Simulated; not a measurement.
# HF+ (doublet): inputs that go wrong

3 inputs are run for HF+ (doublet) as typed; the log has to tell whether the result can be used and what must change.

Method: the settings change from run to run; program: unnamed code, Gaussian basis.

8 further runs of the same task are left out: 4 that didn't finish, 4 set aside as unsound or not needed.

### 1 The geometry

The geometry is a PBE0/def2-TZVP stationary point (not a proven minimum) of the parent state, kept for this charge and spin.

2 atoms, charge 1, spin multiplicity 2.

Atoms are counted from 1 here; the program's logs count them from 0.

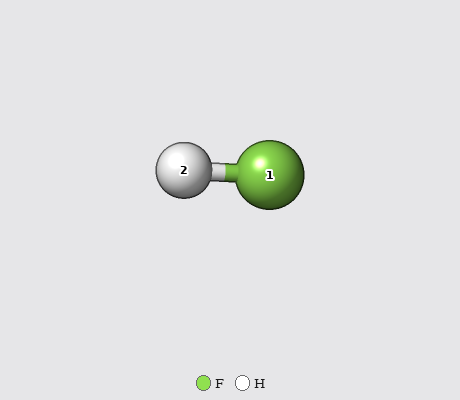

The geometry (fluorine green, hydrogen white); atoms are numbered from 1 in the order of the file.

### 2 Try 1

in.yaml reads:

```yaml
crystal:
  periodic: [false, false, false]
  atoms:
    - {symbol: F, position_ang: [0.000000, 0.000000, 0.000000]}
    - {symbol: H, position_ang: [0.000000, 0.000000, 0.920000]}
basis:
  gaussian: {orbitals: cc-pVTZ}
total_charge: 1
magnetization: {spin_polarized: false, initial_magnetization: 1}
correlation: {active_space: {window: {electrons: 3, orbitals: 3}, places: [1, 2]}}
scf: {lower_state_search: off}
```

Command:

```
$ dft run in.yaml --threads 1 --pin off --events-out ev --progress --plain --max-ram 2393MiB
```

Log:

```text
Error: invalid value for `correlation.active_space`: name one of window, places and ras
```

Run time: 0.07 s. Hardware: 1 thread of AMD EPYC, shared host.

What is wrong: The run was refused. The active space is defined twice. To mend it, keep one definition.

### 3 Try 2

in.yaml reads:

```yaml
crystal:
  periodic: [false, false, false]
  atoms:
    - {symbol: F, position_ang: [0.000000, 0.000000, 0.000000]}
    - {symbol: H, position_ang: [0.000000, 0.000000, 0.920000]}
basis:
  gaussian: {orbitals: def2-TZVP}
total_charge: 1
magnetization: {spin_polarized: false, initial_magnetization: 1}
correlation: {method: fic_mrcisd_q, electrons: outside_noble_gas, active_space: {window: {electrons: 3, orbitals: 3}, places: [1, 2]}}
scf: {lower_state_search: full}
```

Same command.

Log:

```text
Error: invalid value for `correlation.active_space`: name one of window, places and ras
```

Run time: 0.1 s. Hardware: 1 thread of AMD EPYC, shared host.

**Diagnosis.** The run was refused. The active space is defined twice. To mend it, keep one definition.

### 4 Try 3

in.yaml reads:

```yaml
crystal:
  periodic: [false, false, false]
  atoms:
    - {symbol: F, position_ang: [0.000000, 0.000000, 0.000000]}
    - {symbol: H, position_ang: [0.000000, 0.000000, 0.920000]}
basis:
  gaussian: {orbitals: def2-SVP}
total_charge: 1
magnetization: {spin_polarized: false, initial_magnetization: 1}
correlation: {method: fic_mrcisd_q, electrons: valence, active_space: {window: {electrons: 3, orbitals: 3}, states: [{multiplicity: 2, irrep: 12, weights: [1]}]}}
```

The command is unchanged.

Log:

```text
Functional definition: HF
  name "HF"
  cite "Fock, Z. Phys. 61, 126 (1930) doi:10.1007/BF01340294"
  parent pbe
  exchange = exact_x
  correlation = 0
280 factors; integrals over basis functions are off by at most 1.4e-7 eV
mean field evaluation 1: about -2703.7502 eV, gradient 2.6e1 eV
mean field evaluation 2: about -2703.7478 eV, gradient 2.7e1 eV
mean field evaluation 4: about -2704.9110 eV, gradient 1.1e0 eV
mean field evaluation 8: about -2704.9146 eV, gradient 1.8e-4 eV
mean field evaluation 16: about -2704.9146 eV, gradient 1.9e-6 eV
mean field -2704.91458474 eV, -99.4037775321 hartree, gradient 1.1e-6 eV, S^2 0.750000; 2 other end points of the search recorded, 0 dependent functions left out
reference -2704.91458474 eV, -99.4037775321 hartree; 5, 4 occupied and 14, 15 virtual orbitals, 280 factors
Error: the irrep 12 is not accepted for these orbitals, which take A1, B1, B2, A2, or 1 to 4
```

Run time: 0.75 s. Hardware: 1 thread of AMD EPYC, shared host.

Diagnosis: The run stopped with an error. The symmetry label isn't in the molecule's group. Fix: name an irrep that the log lists.

### 5 How the runs ended

| try | level | ended | cause | time |
| --- | --- | --- | --- | --- |
| 1 | CASSCF(3,3)/cc-pVTZ | refused | the active space is defined twice | 0.07 s |
| 2 | MRCISD+Q(3,3)/def2-TZVP | refused | the active space is defined twice | 0.1 s |
| 3 | MRCISD+Q(3,3)/def2-SVP | stopped by an error | the symmetry label isn't in the molecule's group | 0.75 s |

2 refused, 1 stopped by an error.
